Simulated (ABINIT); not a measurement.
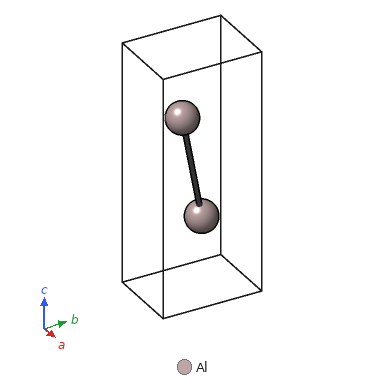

System: Al, space group P6_3/mmc (No. 194). The picture shows the conventional cell.

The given structure:
```
CELL_PARAMETERS angstrom
2.81246 0.00000 0.00000
-1.40623 2.43566 0.00000
0.00000 0.00000 4.86685
ATOMIC_POSITIONS crystal
Al 0.33333 0.66667 0.25000
Al 0.66667 0.33333 0.75000
```

Calculation (ABINIT 10.8.3): plane-wave DFT, no spin polarisation; energies at scaled volumes of the given cell, shape and fractions fixed, counted from the fit's minimum, third-order Birch-Murnaghan fit. Level: PBEsol.

k mesh 11×11×6; occupations Fermi–Dirac; smearing width 0.05 eV; potentials PseudoDojo NC SR PBEsol v0.4.1 standard; wave cutoff 544.2 eV.

Describe the result: the energy and pressure against volume. The volume takes the values 15.67, 16.00, 16.34, 16.67, 17.00, 17.34, 17.67 Å³/atom.

A third-order Birch–Murnaghan fit gives V0 = 16.36 Å³/atom, B0 = 80.5 GPa and B′ = 4.4. The energy is 7.89 meV/atom at volume 15.67 Å³/atom and 22.98 meV/atom at 17.67 Å³/atom; the lowest computed point is at volume 16.34 Å³/atom (0.01 meV/atom), and no other minimum shows. The pressure falls from 3.80 GPa at volume 15.67 Å³/atom to −5.24 GPa at 17.67 Å³/atom, and changes sign near 16.36 Å³/atom.

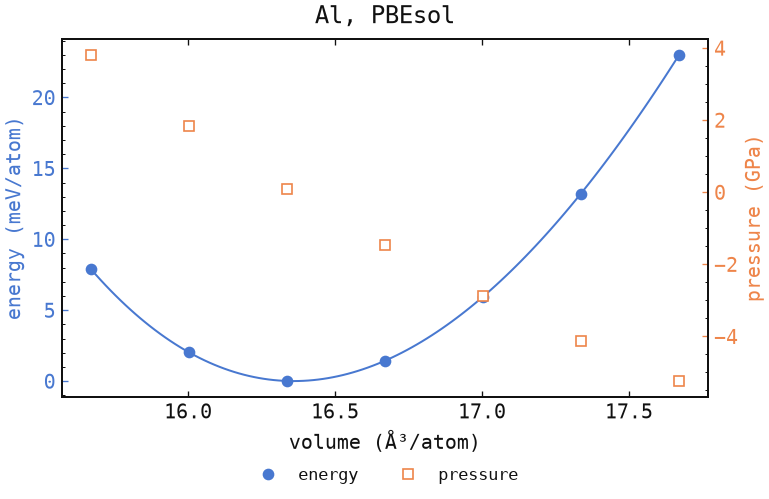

Caveats: pressures at fixed basis lie under the slope of the energies; shape and atomic fractions are frozen while scaling, which makes layered, chain and framework solids too stiff.

Run time: the PBEsol equation of state behind this (2 atoms in its input) took 25 s of wall time on one thread of AMD EPYC 9R45 (Zen 5). Launch command: `abinit run.abi > log 2>&1`. The host was shared, so the time is rough.
